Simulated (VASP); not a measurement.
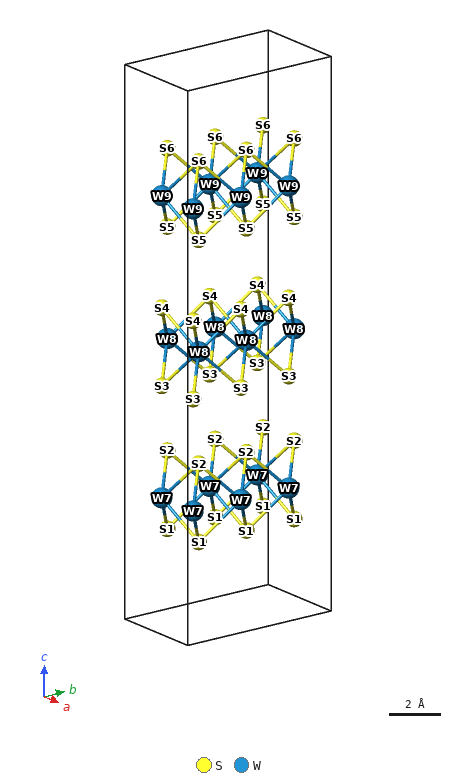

Figure 1. The input geometry (ball-and-stick view of the 2 × 3 repeat of the cell, with the vacuum cut short, seen slightly off an axis; atoms are numbered from 1 in the order of the input). An atom can appear more than once, as a periodic image. Near neighbours in the periodic cell (some may lie outside the picture): S has 3 W at 2.41 Å; W has 6 S at 2.41 Å.

## Band-structure run, with input and output: WS2 (part 1 of 2)

The run: band-structure run of WS2 (slab, 9 atoms in the cell). Method and program: Kohn-Sham DFT of a periodic cell, PBE with D3(BJ), VASP PAW PBE potentials, recommended, no spin polarisation (VASP 6.6.1).

The structure derives from an entry of the Crystallography Open Database.

OSZICAR
```
N       E                     dE             d eps       ncg     rms          rms(c)
DAV:   1     0.771050475723E+03    0.77105E+03   -0.41520E+04   798   0.144E+03
DAV:   2    -0.161591704583E+02   -0.78721E+03   -0.76309E+03   828   0.380E+02
DAV:   3    -0.726381896293E+02   -0.56479E+02   -0.55571E+02   860   0.964E+01
DAV:   4    -0.748376678241E+02   -0.21995E+01   -0.21854E+01   908   0.191E+01
DAV:   5    -0.749015256807E+02   -0.63858E-01   -0.63745E-01   932   0.340E+00    0.470E+01
DAV:   6    -0.714028437832E+02    0.34987E+01   -0.16522E+01   846   0.206E+01    0.208E+01
DAV:   7    -0.711015673943E+02    0.30128E+00   -0.52766E+00   787   0.932E+00    0.771E+00
DAV:   8    -0.708517800353E+02    0.24979E+00   -0.89013E-01   866   0.500E+00    0.233E+00
DAV:   9    -0.708578675875E+02   -0.60876E-02   -0.11871E-01   908   0.142E+00    0.141E+00
DAV:  10    -0.708516210472E+02    0.62465E-02   -0.46029E-02   850   0.115E+00    0.377E-01
DAV:  11    -0.708510529399E+02    0.56811E-03   -0.40323E-03   876   0.344E-01    0.125E-01
DAV:  12    -0.708509683447E+02    0.84595E-04   -0.36292E-04   865   0.820E-02    0.794E-02
DAV:  13    -0.708509363986E+02    0.31946E-04   -0.14205E-04   868   0.533E-02    0.296E-02
DAV:  14    -0.708509542321E+02   -0.17834E-04   -0.54392E-05   852   0.304E-02    0.181E-02
DAV:  15    -0.708510289642E+02   -0.74732E-04   -0.24234E-05   788   0.180E-02    0.959E-03
DAV:  16    -0.708511741445E+02   -0.14518E-03   -0.25684E-05   772   0.177E-02    0.114E-02
DAV:  17    -0.708512453609E+02   -0.71216E-04   -0.78203E-06   764   0.107E-02    0.462E-03
DAV:  18    -0.708512608746E+02   -0.15514E-04   -0.64756E-07   572   0.354E-03    0.432E-03
DAV:  19    -0.708512921910E+02   -0.31316E-04   -0.64843E-07   564   0.297E-03    0.197E-03
DAV:  20    -0.708513046274E+02   -0.12436E-04   -0.71060E-07   588   0.223E-03    0.908E-04
DAV:  21    -0.708513078680E+02   -0.32407E-05   -0.46354E-08   476   0.798E-04    0.545E-04
DAV:  22    -0.708513124568E+02   -0.45888E-05   -0.13772E-07   540   0.754E-04    0.413E-04
DAV:  23    -0.708513133023E+02   -0.84542E-06   -0.12428E-08   476   0.301E-04
   1 F= -.74370393E+02 E0= -.74370393E+02  d E =-.188968E-40
       N       E                     dE             ncg
DAV:   1    -0.131816455547E+04   -0.75586E+04      342
DAV:   2    -0.366515300582E+04   -0.23470E+04      351
DAV:   3    -0.383645708014E+04   -0.17130E+03      354
DAV:   4    -0.384468510483E+04   -0.82280E+01      404
DAV:   5    -0.384487992285E+04   -0.19482E+00      396
DAV:   6    -0.384488611294E+04   -0.61901E-02      444
DAV:   7    -0.384488630256E+04   -0.18962E-03      412
DAV:   8    -0.384488631020E+04   -0.76404E-05      412
DAV:   9    -0.384488631047E+04   -0.26744E-06      284
```

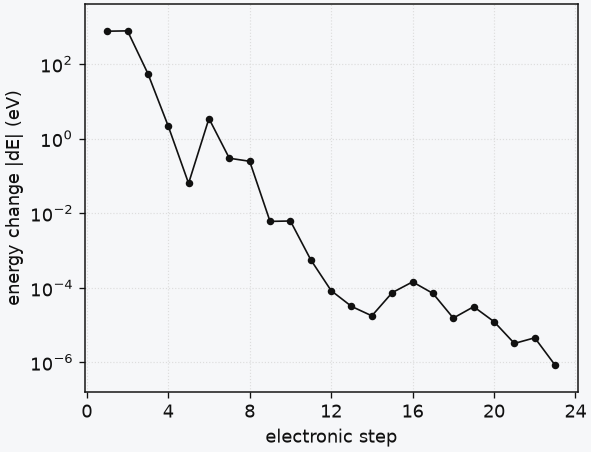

Figure 2. Convergence of the self-consistent field: energy change |dE| against the electronic step. It takes 23 electronic steps. The density is held fixed in the first few steps, and dE rises again when its update begins.

Parts of OUTCAR
```
PREC = Accurate
   ENCUT = 520
   EDIFF = 1E-6
   ISMEAR = 0
   LREAL = False
   LASPH = True
   NELM = 80
   ISIF = 2
   GGA = PE
   IVDW = 12
 IVDW          = 12
 VDW_S6        =  1.00000000  s6, scaling of the dipole-dipole dispersion
 VDW_S8        =  0.78750002  s8, scaling of the dipole-quadrupole dispersion
 VDW_A1        =  0.42890000  a1, scaling of the critical radii
 VDW_A2        =  4.44070005  a2, offset of the critical radii
 VDW_RADIUS    = 50.20216178  two-body interaction cutoff (in Angstroms)
 VDW_CNRADIUS  = 21.16708996  CN, coordination number cutoff (in Angstroms)

 ion  position               nearest neighbor table
   1  0.333  0.667  0.272-   7 2.41   7 2.41   7 2.41
   2  0.333  0.667  0.366-   7 2.41   7 2.41   7 2.41
   3  0.667  0.333  0.453-   8 2.41   8 2.41   8 2.41
   4  0.667  0.333  0.547-   8 2.41   8 2.41   8 2.41
   5  0.333  0.667  0.634-   9 2.41   9 2.41   9 2.41
   6  0.333  0.667  0.728-   9 2.41   9 2.41   9 2.41
   7  0.667  0.333  0.319-   2 2.41   2 2.41   2 2.41   1 2.41   1 2.41   1 2.41
   8  0.333  0.667  0.500-   3 2.41   4 2.41   3 2.41   4 2.41   3 2.41   4 2.41
   9  0.667  0.333  0.681-   5 2.41   5 2.41   5 2.41   6 2.41   6 2.41   6 2.41

  LATTYP: Found a hexagonal cell.
 ALAT       =     3.1561256195
 C/A-ratio  =    10.6538851915

  Lattice vectors:

 A1 = (   3.1561256195,   0.0000000000,   0.0000000000)
 A2 = (  -1.5780628097,   2.7332849601,   0.0000000000)
 A3 = (   0.0000000000,   0.0000000000,  33.6250000000)

Analysis of symmetry for initial positions (statically):
=====================================================================
 Subroutine PRICEL returns:
 Original cell was already a primitive cell.

 Routine SETGRP: Setting up the symmetry group for a
 hexagonal supercell.

 Subroutine GETGRP returns: Found 12 space group operations
 (whereof 12 operations were pure point group operations)
 out of a pool of 24 trial point group operations.

The static configuration has the point symmetry D_3h.

Analysis of symmetry for dynamics (positions and initial velocities):
=====================================================================
 Subroutine PRICEL returns:
 Original cell was already a primitive cell.

 Routine SETGRP: Setting up the symmetry group for a
 hexagonal supercell.

 Subroutine GETGRP returns: Found 12 space group operations
 (whereof 12 operations were pure point group operations)
 out of a pool of 24 trial point group operations.

The dynamic configuration has the point symmetry D_3h.

 Subroutine INISYM returns: Found 12 space group operations
 (whereof 12 operations are pure point group operations),
 and found     1 'primitive' translations

----------------------------------------------------------------------------------------

                                     Primitive cell

  volume of cell :     290.0691

  direct lattice vectors                    reciprocal lattice vectors
     3.156125620  0.000000000  0.000000000     0.316844169  0.182930067  0.000000000
    -1.578062810  2.733284960  0.000000000     0.000000000  0.365860133  0.000000000
     0.000000000  0.000000000 33.625000000     0.000000000  0.000000000  0.029739777

  length of vectors
     3.156125620  3.156125616 33.625000000     0.365860133  0.365860133  0.029739777

  position of ions in fractional coordinates (direct lattice)
     0.333333330  0.666666670  0.272310566
     0.333333330  0.666666670  0.366034949
     0.666666670  0.333333330  0.453181630
     0.666666670  0.333333330  0.546818370
     0.333333330  0.666666670  0.633965051
     0.333333330  0.666666670  0.727689434
     0.666666670  0.333333330  0.319201017
     0.333333330  0.666666670  0.500000000
     0.666666670  0.333333330  0.680798983

  ion indices of the primitive-cell ions
   primitive index   ion index
                 1           1
                 2           2
                 3           3
                 4           4
                 5           5
                 6           6
                 7           7
                 8           8
                 9           9

----------------------------------------------------------------------------------------

 KPOINTS: Automatic mesh

Automatic generation of k-mesh.
 Grid dimensions read from file:
 generate k-points for:    6    6    1

 Generating k-lattice:

  Cartesian coordinates                     Fractional coordinates (reciprocal lattice)
     0.052807362  0.030488344  0.000000000     0.166666667  0.000000000  0.000000000
     0.000000000  0.060976689  0.000000000     0.000000000  0.166666667  0.000000000
     0.000000000  0.000000000  0.029739777     0.000000000  0.000000000  1.000000000

  Length of vectors
     0.060976689  0.060976689  0.029739777

  Shift w.r.t. Gamma in fractional coordinates (k-lattice)
     0.000000000  0.000000000  0.000000000

 Subroutine IBZKPT returns following result:
 ===========================================

 Found      7 irreducible k-points:

 Following reciprocal coordinates:
            Coordinates               Weight
  0.000000  0.000000  0.000000      1.000000
  0.166667 -0.000000  0.000000      6.000000
  0.333333 -0.000000  0.000000      6.000000
  0.500000  0.000000  0.000000      3.000000
  0.166667  0.166667  0.000000      6.000000
  0.333333  0.166667  0.000000     12.000000
  0.333333  0.333333  0.000000      2.000000
   k-points           NKPTS =      7   k-points in BZ     NKDIM =      7   number of bands    NBANDS=     49
   number of dos      NEDOS =    301   number of ions     NIONS =      9
   total plane-waves  NPLWV = 144000
   dimension x,y,z NGX =    24 NGY =   24 NGZ =  250
   dimension x,y,z NGXF=    48 NGYF=   48 NGZF=  500
   ions per type =               6   3
   NGX,Y,Z   is equivalent  to a cutoff of  12.64, 12.64, 12.36 a.u.
   NGXF,Y,Z  is equivalent  to a cutoff of  25.28, 25.28, 24.72 a.u.
 SYSTEM =  unknown system
   PREC   = accura    normal or accurate (medium, high low for compatibility)
   ISTART =      0    job   : 0-new  1-cont  2-samecut
   ICHARG =      2    charge: 1-file 2-atom 10-const
   ISPIN  =      1    spin polarized calculation?
   LNONCOLLINEAR =      F non collinear calculations
   LSORBIT =      F    spin-orbit coupling
   LASPH  =      T    aspherical Exc in radial PAW
   ENCUT  =  520.0 eV  38.22 Ry    6.18 a.u.   5.87  5.87 62.52*2*pi/ulx,y,z
   NELM   =     80;   NELMIN=  2; NELMDL= -5     # of ELM steps
   EDIFF  = 0.1E-05   stopping-criterion for ELM
   LREAL  =      F    real-space projection
   EDIFFG = 0.1E-04   stopping-criterion for IOM
   NSW    =      0    number of steps for IOM
   IBRION =     -1    ionic relax: 0-MD 1-quasi-New 2-CG
   NFREE  =      0    steps in history (QN), initial steepest desc. (CG)
   ISIF   =      2    stress and relaxation
   ISYM   =      2    0-nonsym 1-usesym 2-fastsym
   POTIM  = 0.5000    time-step for ionic-motion
   TEBEG  =    0.0;   TEEND  =   0.0 temperature during run
   PSTRESS=    0.0 pullay stress
   NELECT =      78.0000    total number of electrons
   NUPDOWN=      -1.0000    fix difference up-down
   EMIN   =  10.00;   EMAX   =-10.00  energy-range for DOS
   EFERMI =   0.00;   METHOD = LEGACY
   ISMEAR =     0;   SIGMA  =   0.03  broadening in eV -4-tet -1-fermi 0-gaus
   EFERMI_NEDOS =   21; number of points for ismear=-14 and -15
   IALGO  =     38    algorithm
   IMIX   =      4    mixing-type and parameters
     AMIX     =   0.40;   BMIX     =  1.00
     AMIX_MAG =   1.60;   BMIX_MAG =  1.00
  volume/ion in A,a.u.               =      32.23       217.50
  Fermi-wavevector in a.u.,A,eV,Ry     =   1.056670  1.996816 15.191593  1.116551
  Thomas-Fermi vector in A             =   2.191914
   LORBIT       =      0    0 simple, 1 ext, 2 COOP (PROOUT), +10 PAW based schemes
   GGA     = PE    functional components
   LHFCALC =     F    Hartree Fock is set to
   AEXX    =    0.0000 exact exchange contribution
   IVDW    =    12    specifies the selected vdW correction
   LEPSILON=     F    determine dielectric tensor
   LRPA    =     F    only Hartree local field effects (RPA)
 non-spin polarized calculation
 Gauss-broadening in eV      SIGMA  =   0.03
  energy-cutoff  :      520.00
  volume of cell :      290.07
 maximum number of plane-waves:      7844
 NGX is ok and might be reduce to    24
   NGX = 11   NGY = 11   NGZ =125

 dipolmoment           0.000000      0.000000      0.000000 electrons x Angstroem

 number of electron      77.9999988 magnetization

 dipolmoment           0.000000      0.000000     -0.000000 electrons x Angstroem

 Free energy of the ion-electron system (eV)
  ---------------------------------------------------
  ext. energy  EPLUGINS =         0.00000000
  ---------------------------------------------------
  free energy    TOTEN  =       -70.85131330 eV

  energy without entropy =      -70.85131330  energy(sigma->0) =      -70.85131330

 E-fermi :   2.0438     XC(G=0):  -6.3458     alpha+bet : -7.2211

 val. band max:        1.7654648145   @ k =   0.0000   0.0000   0.0000
 cond. band min:       2.9165538683   @ k =   0.1667   0.1667   0.0000
 fundamental gap:      1.1510890538
 Fermi energy:         2.0438466136

 k-point     1 :       0.0000    0.0000    0.0000
  band No.  band energies     occupation
      1     -72.7692      2.00000
      2     -72.7668      2.00000
      3     -72.7667      2.00000
      4     -37.0277      2.00000
      5     -37.0244      2.00000
      6     -37.0244      2.00000
      7     -36.8480      2.00000
      8     -36.8480      2.00000
      9     -36.8438      2.00000
     10     -36.8438      2.00000
     11     -36.8438      2.00000
     12     -36.8438      2.00000
     13     -13.7472      2.00000
     14     -13.6353      2.00000
     15     -13.5409      2.00000
     16     -12.1974      2.00000
     17     -11.9958      2.00000
     18     -11.8299      2.00000
     19      -5.7071      2.00000
     20      -5.2951      2.00000
     21      -4.8645      2.00000
     22      -1.7693      2.00000
     23      -1.6068      2.00000
     24      -1.6068      2.00000
     25      -1.5849      2.00000
     26      -1.5849      2.00000
     27      -1.5829      2.00000
     28      -1.5829      2.00000
     29      -1.0202      2.00000
     30      -0.3770      2.00000
     31      -0.3770      2.00000
     32      -0.3411      2.00000
     33      -0.3411      2.00000
     34      -0.3254      2.00000
     35      -0.3254      2.00000
     36      -0.1352      2.00000
     37       0.8092      2.00000
     38       1.4016      2.00000
     39       1.7655      2.00000
     40       4.1358      0.00000
     41       4.1358      0.00000
     42       4.1436      0.00000
     43       4.1436      0.00000
     44       4.1650      0.00000
     45       4.1651      0.00000
     46       4.2225      0.00000
     47       4.2228      0.00000
     48       4.3023      0.00000
     49       4.3103      0.00000
```

The PBE+D3(BJ) band structure behind this (9 atoms in its input) took 1.7 min (wall time) on 4 MPI ranks of AMD EPYC 7R13 (Zen 3). The command was `mpirun -np 4 vasp_std > vasp.out`. The host was shared with other jobs, which can slow a run.
